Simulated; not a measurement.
# Heat carried by phonons in BAs (F-43m)

How well does the lattice of BAs conduct heat?

What experiment has found for this phase:
- thermal conductivity 1160 W/m/K near room temperature (given in “Boron isotope effect on the thermal conductivity of boron arsenide single crystals”, 2019, arxiv:1910.02152)
- thermal conductivity 1000 W/m/K near room temperature (given in “Thermal expansion coefficient and lattice anharmonicity of cubic boron arsenide”, 2019, arxiv:1903.01668)

Method: DFT LDA, scalar-relativistic, plane waves, PAW.

**1. Starting point**

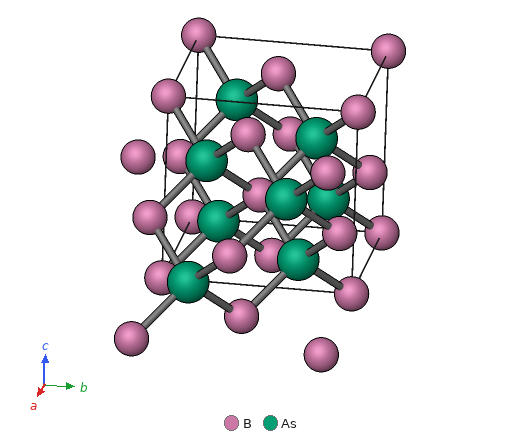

Start, viewed slightly off an axis; boron pink, arsenic teal. 2×1×1 cells are drawn. This picture shows the conventional cell, with its axes. Bonds to atoms that aren't drawn are left out. Some periodic images of atoms are drawn too.

**2. A first coarse run**

Before spending time, one coarse run tells the gap and the pressure of the starting cell.

input.yaml

```yaml
crystal:
  lattice:
    - [0.0, 2.3885, 2.3885]
    - [2.3885, 0.0, 2.3885]
    - [2.3885, 2.3885, 0.0]
  atoms:
    - { symbol: B, position: [0.0, 0.0, 0.0] }
    - { symbol: As, position: [0.25, 0.25, 0.25] }
kpoints:
  mp_grid: { grid: [6, 6, 6] }
hamiltonian:
  xc: lda
scf:
  occupations: { method: gaussian, width: 0.1 }
output:
  forces: true
  stress: true
  eigenvalues: true
```

Run with:

```sh
$ dft run input.yaml --threads 18 --pin off --max-ram 92160MiB --backend cuda --events-out ev --progress --plain --runs-dir out
```

Numbers of over 12 decimals in the logs are rounded to 6 here.

What it wrote:

```text
Engine: dft, aarch64-unknown-linux-gnu
Pseudopotentials: kind: paw
Pseudopotential: B, paw, valence charge 3, recommended cutoff 420 eV (normal), B.paw
Pseudopotential: As, paw, valence charge 15, recommended cutoff 420 eV (normal), As.paw
Functional definition: SPW92
  exchange = slater_x
  correlation = pw_c
device memory: the entry about to start is reckoned to put 0.6 GiB on a device that reports 182.5 GiB free
GPU FFT provider: cuFFT
GPU libraries: cuBLAS 13.8.1, cuFFT 12.4.0, cuSOLVER 12.3.2
GPU matrix products: emulated (plane waves: as basis.precision tells), large ones in fixed point in workspaces of 1.00 GiB
Crystal: 2 atoms, lattice volume = 27.252 Å³
Basis set: ecut = 420 eV, 531 PW (Γ)
Bands: 13, of which v1, the nominal top of the filled ones, is band 9 counted from 1 (8 counted from 0)
Symmetry: 24 space group operations
Space group: F-43m (ITA 216), of the structure as read, at distance tolerance 3.0e-5 Å
k-points: 16 of 216 (time reversal used)
Non-local potential: B, projectors of the file, l = 0: 2, l = 1: 2, l = 2: 1
Non-local potential: As, projectors of the file, l = 0: 2, l = 1: 2, l = 2: 3, l = 3: 1
PAW form: soft (Blöchl's): semilocal exchange-correlation on the pseudo side does not see the compensation charge
PAW frozen core: B, regenerated for the run's functional, and the local potential with it (the file was generated under x = pbe(κ = 0.804, μ = 0.219515), c = pbe(β = 0.066725))
PAW frozen core: As, regenerated for the run's functional, and the local potential with it (the file was generated under x = pbe(κ = 0.804, μ = 0.219515), c = pbe(β = 0.066725))
PAW one-centre angular grid: B, 110 points (default); XC on 64 Gauss nodes
PAW one-centre angular grid: As, 590 points (default); XC on 64 Gauss nodes
Initial density: superposition of atomic densities (neutral atoms: chi_scale 0, normalization atom), corrected by the library's trained network
Initial wavefunctions: pseudopotential atomic-orbital guess
GPU buffer pool allocated for 13824 grid points (all kernels)
GPU transforms: local potential and band sums: pruned to the plane-wave sphere, on 24×24×24
Functional: x = slater, c = lda
SCF iter   1: F=—  HF=-4923.504882 eV  |F-HF|=—  |Δ(HF+E_count)|=         —  Δρ=6.97e-3  dr2=1.32e-2  ethr=1.77e-3  ⟨swp⟩=5.0  Hψ=1139  notcnv=0
preconditioner: auto → none  [insulator: Δε(μ)=1.226 eV  Ē_g=12.353 eV  σ=0.100 eV  W_gap=1.00  n_scr=8 (ndim 8)  ℏωp=20.1 eV  f_vac=0.001  D(μ)=0.00/eV (n_scr^D=0)  ε∞_Penn≈3.7]
SCF iter   2: F=—  HF=-4923.500613 eV  |F-HF|=—  |Δ(HF+E_count)|=   4.27e-3  Δρ=2.09e-3  dr2=6.63e-4  ethr=7.33e-5  ⟨swp⟩=1.6  Hψ=355  notcnv=0
SCF iter   3: F=—  HF=-4923.500312 eV  |F-HF|=—  |Δ(HF+E_count)|=   3.01e-4  Δρ=1.01e-3  dr2=1.20e-4  ethr=3.68e-6  ⟨swp⟩=2.0  Hψ=350  notcnv=0
SCF iter   4: F=—  HF=-4923.500291 eV  |F-HF|=—  |Δ(HF+E_count)|=   2.06e-5  Δρ=4.00e-4  dr2=1.74e-5  ethr=6.69e-7  ⟨swp⟩=1.0  Hψ=208  notcnv=0
SCF iter   5: F=—  HF=-4923.500317 eV  |F-HF|=—  |Δ(HF+E_count)|=   2.58e-5  Δρ=8.14e-5  dr2=7.34e-7  ethr=9.69e-8  ⟨swp⟩=2.2  Hψ=335  notcnv=0
SCF iter   6: F=-4923.500317 eV  HF=-4923.500317 eV  |F-HF|=6.15e-10  |Δ(HF+E_count)|=   9.12e-8  Δρ=8.05e-6  dr2=6.42e-9  ethr=5.56e-10  ⟨swp⟩=5.0  Hψ=914  notcnv=0
SCF 1 converged in 6 iterations: F = -4923.500317 eV  dr2 = 6.42e-9
  greatest PAW one-centre occupation: 0.999 electrons in one spin orbital (limit 2), on the As atom at site 1 (counted from 0), in its partial waves of l = 2
SCF converged after 6 iterations
Free energy (F): -4923.500317 eV
Harris-Foulkes:  -4923.500317 eV  (|F-HF|=6.15e-10)
Internal energy: -4923.500317 eV  (E = F + TS)
E sigma→0 (E₀):  -4923.500317 eV
Fermi energy:    11.457810 eV
--- Per-component energies (eV) ---
  E_band       = -216.122203
  E_kinetic    = 152.713959
  E_local      = -1703.193534  (includes V_loc(G=0)·N_el)
  E_nonlocal   = -652.022115
  E_hartree    = 941.560747
  E_xc         = -111.066791
  E_vxc        = -117.903511  (∫ρ·V_xc dr)
  E_paw        = -1827.838658  (= ΣΔE_a)
  E_vpaw       = 221.162206  (= ΣTr[D̂ρ^β])
  E_aug_tail   = 0.000008  (compensation charges beyond the density's cutoff)
  E_ewald      = -1725.774997
  E_core_change = 2.121064  (= ΣΔE_core)
  E_smearing   = -0.000000  (= −TS)
  E_closure    = -0.000000  (closes the sum)
  Σ components = -4923.500317   (vs F -4923.500317, Δ=0.00e0)
--- Forces (eV/Å), atoms counted from 1 ---
  atom   1  B      0.00000000    -0.00000000     0.00000000
  atom   2  As    -0.00000000    -0.00000000    -0.00000000
  max |Σ_I F_I| component: 5.55e-16 eV/Å
--- Stress (GPa, compression-positive) ---
       -3.895498       0.000000      -0.000000
        0.000000      -3.895498       0.000000
        0.000000       0.000000      -3.895498
  P = ⅓ Tr σ = -3.8955 GPa (-38.955 kbar)
--- Band table (eV; the first three rows and the last of 16) ---
  k-point 0: bands = [... 5 lower, -4.5470, 10.8467, 10.8467, 10.8467, 14.0971, 14.0971, 14.0971, 15.4934]
  k-point 1: bands = [... 5 lower, -4.0959, 7.8988, 10.1668, 10.1668, 14.1066, 14.9811, 14.9811, 17.4417]
  k-point 2: bands = [... 5 lower, -2.8369, 4.1309, 9.3357, 9.3357, 13.6827, 15.6504, 15.6504, 19.4008]
  k-point 15: bands = [... 5 lower, -0.3135, 2.7696, 5.6916, 5.8847, 14.6012, 14.7455, 19.4649, 19.6312]
```

The job ended after 1.3 s (1 × NVIDIA GB200 with 18 threads of Arm Neoverse V2, shared host; peak memory 1.1 GiB).

The column dr2 measures how far the density is from self-consistency, as an energy; F and HF (Harris–Foulkes) agree once it is small.

A gap read on the k-mesh alone can miss the band edges.

Numbers from this step:

```yaml
pressure: -3.895 GPa
gap_on_the_k_mesh: 1.228 eV
volume_per_atom: 13.63 Å³
```

The start is under -3.9 GPa at this level and looks like an insulator or semiconductor on this mesh.

**3. Relaxation**

The vibrations must be taken about the equilibrium of this functional, not about the starting cell, so the structure is relaxed.

input.yaml, the sections that differ from step 2:

```yaml
kpoints:
  mp_grid: { grid: [10, 10, 10] }
scf:
  occupations: { method: gaussian, width: 0.02 }
relax:
  adjacent_minimum: "off"
  f_tol: 0.005
  max_steps: 80
  cell: { stress_tol: 0.05 }
# crystal, hamiltonian, output: as in step 2
```

What it wrote:

```text
[...]
Crystal: 2 atoms, lattice volume = 27.252 Å³
Basis set: ecut = 420 eV, 531 PW (Γ)
Bands: 13, of which v1, the nominal top of the filled ones, is band 9 counted from 1 (8 counted from 0)
Symmetry: 24 space group operations
[...]
k-points: 47 of 1000 (time reversal used)
[...]
SCF iter   1: F=—  HF=-4923.523762 eV  |F-HF|=—  |Δ(HF+E_count)|=         —  Δρ=7.09e-3  dr2=1.37e-2  ethr=1.77e-3  ⟨swp⟩=5.8  Hψ=3358  notcnv=0
[...]
SCF iter   2: F=—  HF=-4923.519470 eV  |F-HF|=—  |Δ(HF+E_count)|=   4.29e-3  Δρ=2.11e-3  dr2=6.72e-4  ethr=7.62e-5  ⟨swp⟩=2.0  Hψ=1200  notcnv=0
[...]
SCF iter   6: F=-4923.519197 eV  HF=-4923.519197 eV  |F-HF|=2.38e-10  |Δ(HF+E_count)|=   5.03e-8  Δρ=6.43e-6  dr2=4.01e-9  ethr=5.56e-10  ⟨swp⟩=4.9  Hψ=2474  notcnv=0
SCF 1 converged in 6 iterations: F = -4923.519197 eV  dr2 = 4.01e-9
[...]
relax step   1: F+E_penalty+E_count = -4923.51919678 eV  Δ(F+E_penalty+E_count) = +0.000e0 eV  max|allowed force component| = 2.777e-16 eV/Å  Δτ_max = 0.0000 Å  P = -3.928 GPa  Ω = 27.252 Å³  (6 SCF iters, dr2 threshold 1.00e-7 eV, accepted)
[...]
Crystal: 2 atoms, lattice volume = 26.695 Å³
[...]
iter 1 solved again at ethr=2.28e-5 eV; its pass at ethr=3.10e-3 eV (dr2=4.11e-3 eV) is discarded
[...]
SCF iter   2: F=—  HF=-4923.528440 eV  |F-HF|=—  |Δ(HF+E_count)|=   1.35e-3  Δρ=7.71e-4  dr2=1.91e-4  ethr=2.27e-5  ⟨swp⟩=2.0  Hψ=949  notcnv=0
[...]
SCF iter   5: F=-4923.528406 eV  HF=-4923.528406 eV  |F-HF|=4.04e-9  |Δ(HF+E_count)|=   7.55e-7  Δρ=2.19e-5  dr2=9.93e-8  ethr=1.11e-9  ⟨swp⟩=2.7  Hψ=2365  notcnv=0
SCF 2 converged in 5 iterations: F = -4923.528406 eV  dr2 = 9.93e-8
relax step   2: F+E_penalty+E_count = -4923.52840557 eV  Δ(F+E_penalty+E_count) = -9.209e-3 eV  max|allowed force component| = 4.742e-17 eV/Å  Δτ_max = 0.0000 Å  P = -1.089 GPa  Ω = 26.695 Å³  energy of the carried Pulay correction = +3.951e-4 eV  (5 SCF iters, dr2 threshold 2.00e-7 eV, accepted)
[...]
Crystal: 2 atoms, lattice volume = 26.487 Å³
[...]
SCF iter   5: F=-4923.529234 eV  HF=-4923.529234 eV  |F-HF|=2.45e-9  |Δ(HF+E_count)|=   1.39e-7  Δρ=9.69e-6  dr2=2.12e-8  ethr=1.11e-9  ⟨swp⟩=4.1  Hψ=2119  notcnv=0
SCF 3 converged in 5 iterations: F = -4923.529234 eV  dr2 = 2.12e-8
relax step   3: F+E_penalty+E_count = -4923.52923357 eV  Δ(F+E_penalty+E_count) = -8.280e-4 eV  max|allowed force component| = 8.753e-17 eV/Å  Δτ_max = 0.0000 Å  P = +0.049 GPa  Ω = 26.487 Å³  energy of the carried Pulay correction = +5.446e-4 eV  (5 SCF iters, dr2 threshold 2.00e-7 eV, accepted)
[...]
SCF iter   1: F=—  HF=-4923.528687 eV  |F-HF|=—  |Δ(HF+E_count)|=         —  Δρ=5.10e-5  dr2=1.06e-7  ethr=3.29e-8  ⟨swp⟩=3.0  Hψ=4993  notcnv=0
[...]
SCF iter   2: F=—  HF=-4923.528728 eV  |F-HF|=—  |Δ(HF+E_count)|=   4.16e-5  Δρ=2.71e-5  dr2=4.16e-8  ethr=5.88e-10  ⟨swp⟩=2.0  Hψ=998  notcnv=0
[...]
SCF iter   5: F=-4923.528728 eV  HF=-4923.528728 eV  |F-HF|=1.82e-12  |Δ(HF+E_count)|=  8.55e-11  Δρ=2.56e-7  dr2=4.31e-12  ethr=1.00e-12  ⟨swp⟩=4.0  Hψ=2511  notcnv=0
SCF 4 converged in 5 iterations: F = -4923.528728 eV  dr2 = 4.31e-12
relax step   4: F+E_penalty+E_count = -4923.52872816 eV  Δ(F+E_penalty+E_count) = +5.054e-4 eV  max|allowed force component| = 4.337e-17 eV/Å  Δτ_max = 0.0000 Å  P = +0.030 GPa  Ω = 26.487 Å³  stress off target by 2.97e-2 GPa  SCF on the basis re-selected at this cell (its energy is not comparable with the rows above)  (5 SCF iters)
basis re-selected at this cell: Δ(F+E_penalty+E_count) = +5.054e-4 eV, ΔP = -0.020 GPa vs the last step (what re-selecting the basis moved, of the pressure what is left beyond the Pulay correction that the steps carried, after the strain that the cell walked since its last selection, with what the two solves' SCF thresholds leave and, on support functions, any second-order correction that the steps lacked; it is no m [...]
SCF converged after 5 iterations
Free energy (F): -4923.528728 eV
[...]
Internal energy: -4923.528728 eV  (E = F + TS)
E sigma→0 (E₀):  -4923.528728 eV
Fermi energy:    11.851182 eV
[...]
--- Stress (GPa, compression-positive) ---
        0.029678      -0.000000      -0.000000
       -0.000000       0.029678       0.000000
        0.000000       0.000000       0.029678
  P = ⅓ Tr σ = 0.0297 GPa (0.297 kbar)
--- Band table (eV; the first three rows and the last of 47) ---
  k-point 0: bands = [... 5 lower, -4.3532, 11.2991, 11.2991, 11.2991, 14.5892, 14.5892, 14.5892, 16.3118]
  k-point 1: bands = [... 5 lower, -4.1853, 9.8920, 10.9883, 10.9883, 14.7773, 14.9973, 14.9973, 17.1273]
  k-point 2: bands = [... 5 lower, -3.6897, 7.4886, 10.3994, 10.3994, 14.6122, 15.7279, 15.7279, 18.6500]
  k-point 46: bands = [... 5 lower, 0.0664, 3.1796, 5.7673, 6.0248, 15.8131, 16.1591, 19.2774, 19.2799]
--- Relaxed structure (3 steps of the walk, 3 accepted, 1 SCFs on fresh bases) ---
  F+E_penalty+E_count = -4923.52872816 eV   max|allowed force component| = 4.337e-17 eV/Å   (the final SCF, on the basis selected at the relaxed cell)
  cell:  # Å, volume = 26.4871 Å³
    - [0, 2.365927, 2.365927]
    - [2.365927, 0, 2.365927]
    - [2.365927, 2.365927, 0]
  atoms:
    - { symbol: B, position: [0, 0, 0] }
    - { symbol: As, position: [0.25, 0.25, 0.25] }
```

The job ended after 2.5 s (1 × NVIDIA GB200 with 18 threads; peak memory 1 GiB; 5.2 s of CPU time).

The steps of the relaxation:

```csv
step,energy less that of the first step (eV),largest force component (eV/Å),pressure (GPa),volume (Å³)
1,0.0000,0.0000,-3.93,27.25
2,-0.0092,0.0000,-1.09,26.69
3,-0.0100,0.0000,0.05,26.49
4*,-0.0095,0.0000,0.03,26.49
```

Relaxation steps marked * repeat the geometry before them on a plane-wave basis chosen anew for their cell, so energy and pressure can jump there.

The run keeps the 24 symmetry operations that it works with, so distortions that break them were not tested.

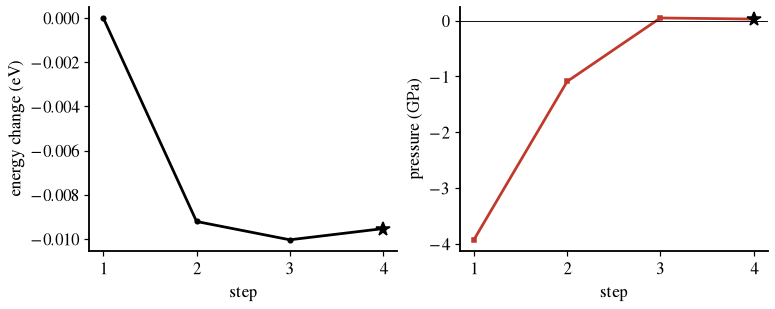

Energy and pressure along the relaxation. Stars mark steps on a basis chosen anew.

| conventional cell, symmetrised | before | after | change |
| --- | --- | --- | --- |
| a (Å) | 4.777 | 4.732 | -0.9 % |
| b (Å) | 4.777 | 4.732 | -0.9 % |
| c (Å) | 4.777 | 4.732 | -0.9 % |
| volume (Å³/atom) | 13.63 | 13.24 | -2.8 % |

Final coordinates:

```xyz
2
Lattice="0.0000 2.3659 2.3659 2.3659 0.0000 2.3659 2.3659 2.3659 0.0000" Properties=species:S:1:pos:R:3 pbc="T T T"
B     0.0000    0.0000    0.0000
As    1.1830    1.1830    1.1830
```

This step gave:

```
pressure          : 0.02968 GPa
gap on the k-mesh : 1.104 eV
volume per atom   : 13.24 Å³
```

The relaxation ends with a pressure of 0.03 GPa.

**4. Tight relaxation**

The thresholds are tightened for a last relaxation ahead of the phonons, and where mesh or smearing change with them the cell follows.

input.yaml

```yaml
crystal:
  lattice:
    - [0.0, 2.3659269878, 2.3659269878]
    - [2.3659269878, 0.0, 2.3659269878]
    - [2.3659269878, 2.3659269878, 0.0]
  atoms:
    - { symbol: B, position: [0.0, 0.0, 0.0] }
    - { symbol: As, position: [0.25, 0.25, 0.25] }
kpoints:
  mp_grid: { grid: [12, 12, 12] }
hamiltonian:
  xc: lda
scf:
  occupations: { method: fixed }
output:
  forces: true
  stress: true
  eigenvalues: true
relax:
  adjacent_minimum: "off"
  f_tol: 0.001
  max_steps: 60
  cell: { stress_tol: 0.01 }
```

What it wrote:

```text
[...]
GPU FFT provider: cuFFT
GPU libraries: cuBLAS 13.8.1, cuFFT 12.4.0, cuSOLVER 12.3.2
[...]
Crystal: 2 atoms, lattice volume = 26.487 Å³
Basis set: ecut = 420 eV, 531 PW (Γ)
Bands: 13, of which v1, the nominal top of the filled ones, is band 9 counted from 1 (8 counted from 0)
Symmetry: 24 space group operations
[...]
k-point 71: bands = [... 5 lower, 0.0819, 3.2444, 5.6263, 5.9298, 16.5058, 17.3089, 18.0690, 18.5256]
--- Relaxed structure (2 steps of the walk, 2 accepted, 1 SCFs on fresh bases) ---
[...]
cell:  # Å, volume = 26.4909 Å³
    - [0, 2.366042, 2.366042]
    - [2.366042, 0, 2.366042]
    - [2.366042, 2.366042, 0]
  atoms:
    - { symbol: B, position: [0, 0, 0] }
    - { symbol: As, position: [0.25, 0.25, 0.25] }
[key lines of the parts left out:]
SCF converged after 5 iterations
Free energy (F): -4923.529046 eV
Fermi energy:    11.296515 eV
P = ⅓ Tr σ = 0.0088 GPa (0.088 kbar)
```

Wall time 2.1 s (1 × NVIDIA GB200 with 18 threads); peak memory 1.1 GiB; 4.7 s of CPU time.

Little changed from the start: no atom moved by 0.005 Å and no cell edge by 0.1 %.

Numbers from this step:

- pressure: 0.008800 GPa
- gap on the k-mesh: 1.110 eV
- volume per atom: 13.25 Å³

The residual pressure is 0.0088 GPa, small enough for phonons.

**5. An input with a fault**

This input was changed on purpose, to see how the program answers.

input.yaml

```yaml
crystal:
  lattice:
    - [0.0, 2.3660419825, 2.3660419825]
    - [2.3660419825, 0.0, 2.3660419825]
    - [2.3660419825, 2.3660419825, 0.0]
  atoms:
    - { symbol: B, position: [0.0, 0.0, 0.0] }
    - { symbol: As, position: [0.25, 0.25, 0.25] }
kpoints:
  mp_grid: { grid: [8, 8, 8] }
hamiltonian:
  xc: lda
scf:
  occupations: { method: fixed }
  max_iter: 80
output:
  eigenvalues: true
phonons:
  supercell: [2, 2, 2]
  dielectric: false
  third_order: { supercell: [2, 2, 2], pair_cutoff: 2.199 }
  lattice_thermal_conductivity:
    qmesh: [11, 11, 11]
    temperatures: [300]
    isotope_mass_variance: [{ species: As, variance: 0.0 }, { species: B, variance: 0.001354 }]
    delta_function: { method: gaussian }
```

What it wrote:

```text
Error: invalid value for `phonons.lattice_thermal_conductivity.delta_function.standard_deviation`: required by method: gaussian — the width has no default, since the result must be converged in it; set standard_deviation (e.g. 0.4 meV), or use method: tetrahedron, which has no width
```

Run time: 0.02 s. Hardware: 18 threads; peak memory 0.035 GiB.

The program refused the input before any cycle.

The program's message: “Error: invalid value for `phonons.lattice_thermal_conductivity.delta_function.standard_deviation`: required by method: gaussian — the width has no default, since the result must be converged in it; se …”

The fault put into the input: a Gaussian without its width.

(Continued in part 2 of 3.)

[Logs are printed without paths, hosts, clocks, repeated set-up lines and the standing remarks that a program may print on its own settings, such as how far it seeks lower states.]

[Hosts, paths, dates, database ids (printed as entryN), source tags and the programs' standing remarks are cut or masked in the printed files.]

[A step with changed settings may run another functional than the one named; its input shows which.]
